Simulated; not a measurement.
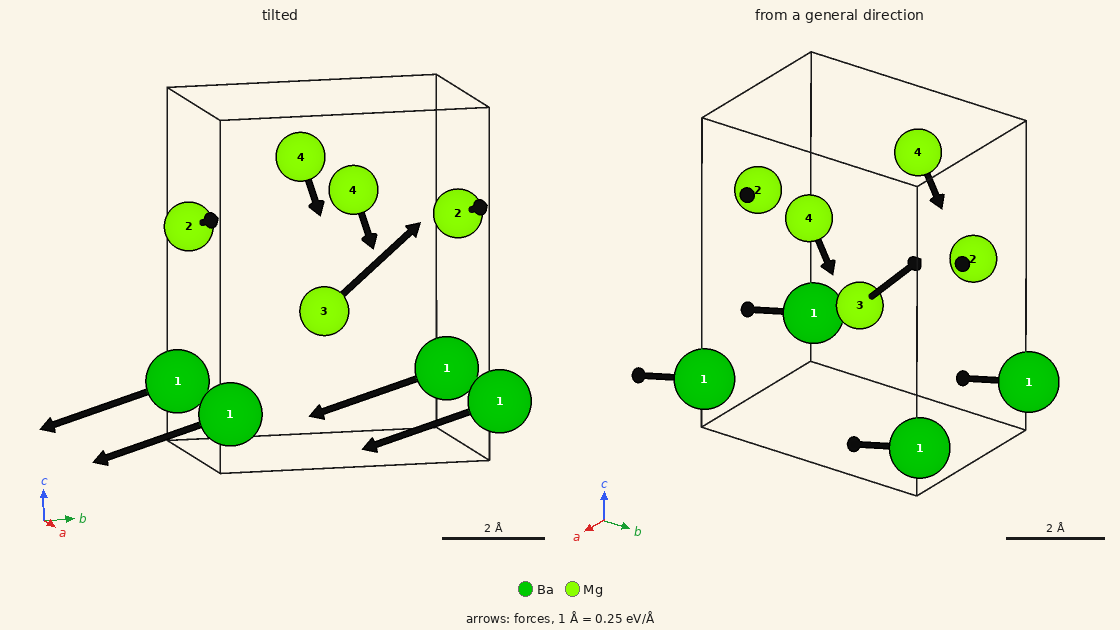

Crystal structure, spheres-only style, seen slightly off an axis and from a general direction. One simulation cell is framed, with atoms on its boundary repeated. The arrows are the computed forces on the atoms.

System: BaMg$_{3}$. Theory: DFT PBE, scalar-relativistic, plane waves, PAW. Numerical settings: a basis cut at 420 eV, k-mesh 10×8×6, Gaussian smearing of 0.1 eV, no spin polarisation.

> Would an optimiser stop at this geometry?

No. The atoms still feel forces of up to about 0.58 eV/Å, far above a usual threshold of 0.01 to 0.03 eV/Å.

> Average the force magnitudes by element.

Mean magnitudes: about Ba 0.58 eV/Å, Mg 0.3 eV/Å.

The structure was taken from a structure listed in the Materials Project. The cell was then strained or its atoms displaced on purpose. It was run through an electronic-structure code as a DFT input.

Cost: the PBE single point behind this (4 atoms in its input) needed 2.9 min on one thread (processor not recorded). Launch command: `dft run input.yaml --threads 1 --pin off --max-ram 1331MiB --backend cpu --events-out ev --progress --plain --runs-dir out`. The program was a development build.
